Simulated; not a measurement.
# Thermal expansion of LiBr

LiBr, cubic, space group Fm3̄m (No. 225), a = 5.310 Å. Computed with LDA phonons in the quasi-harmonic approximation.

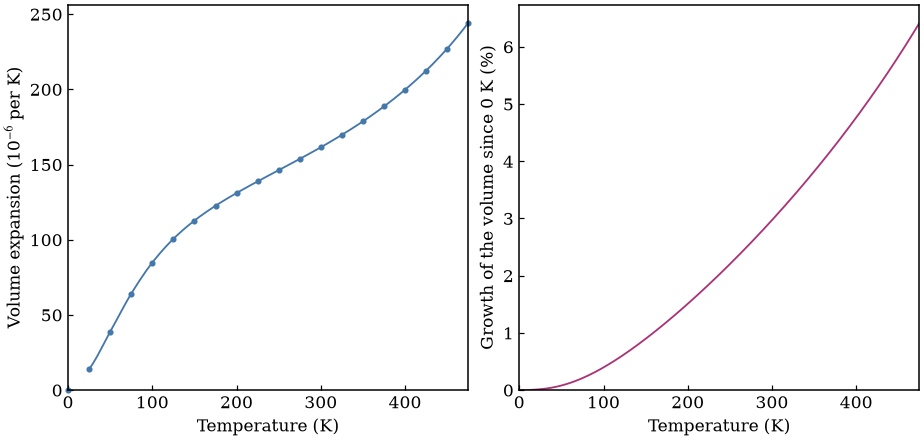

At 300 K the volume grows by 161.5 × 10⁻⁶ per kelvin, which is 53.8 × 10⁻⁶ for a length. From 0 to 475 K the volume grows by 6.42 % in all. The quasi-harmonic approximation behind this lets the phonons depend on the volume and on nothing else, which fails near melting.

Wall times in the study that this comes from, which may hold more runs than are used here (unnamed code, LDA, LiBr, 2 atoms), all on 4 threads of Arm Neoverse V1, shared host:

| run | k-mesh | cutoff | q-mesh | runs | wall time |
| --- | --- | --- | --- | --- | --- |
| SCF | 6×6×6 | 420 eV | – | 1 | 0.31 s |
| cell relaxation | 8×8×8 | 420 eV | – | 3 | 0.72 to 1.1 s each |
| DFPT phonons and thermal expansion | 8×8×8 | 487.2 eV | 2×2×2 | 1 | 74 s |
